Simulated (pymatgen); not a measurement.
# Simulated X-ray powder pattern of ZnCr₂Se₄

ZnCr₂Se₄ is cubic, space group Fd3̄m (No. 227). This is a computed pattern, not a measured one: kinematic X-ray intensities for Cu Kα₁ radiation (1.5406 Å) from 5° to 50°, with the atoms at rest and neutral spherical atoms. Lines under 0.5 % of the strongest are left out. Each line is drawn as a peak 0.18° wide.

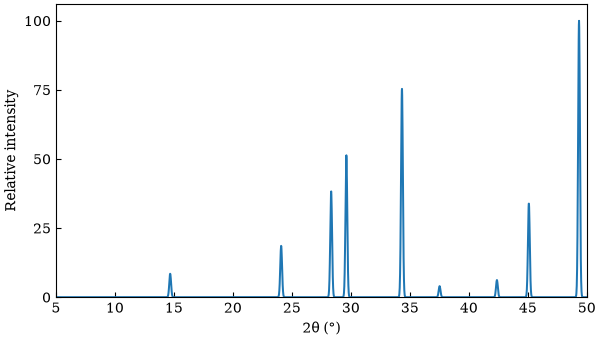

## Questions

1. The line at 29.62° is (222). How long is the edge of the cubic cell?
2. Which spacing of lattice planes gives the strongest line?
3. Where would the line at 29.62° stand with Mo Kα radiation (0.71073 Å)?

## Answers

1. a = d√12 = 3.014 × 3.464 = 10.44 Å.
2. d = λ / (2 sin θ) = 1.5406 / (2 × sin 24.670°) = 1.846 Å; the planes are (440).
3. The spacing stays at 3.014 Å, so sin θ = 0.71073 / (2 × 3.014) = 0.1179 and 2θ = 13.5°.

Cost of the run (pymatgen, X-ray powder pattern, ZnCr2Se4): 1.5 s of wall time on 1 thread of Arm Neoverse V2, shared host.
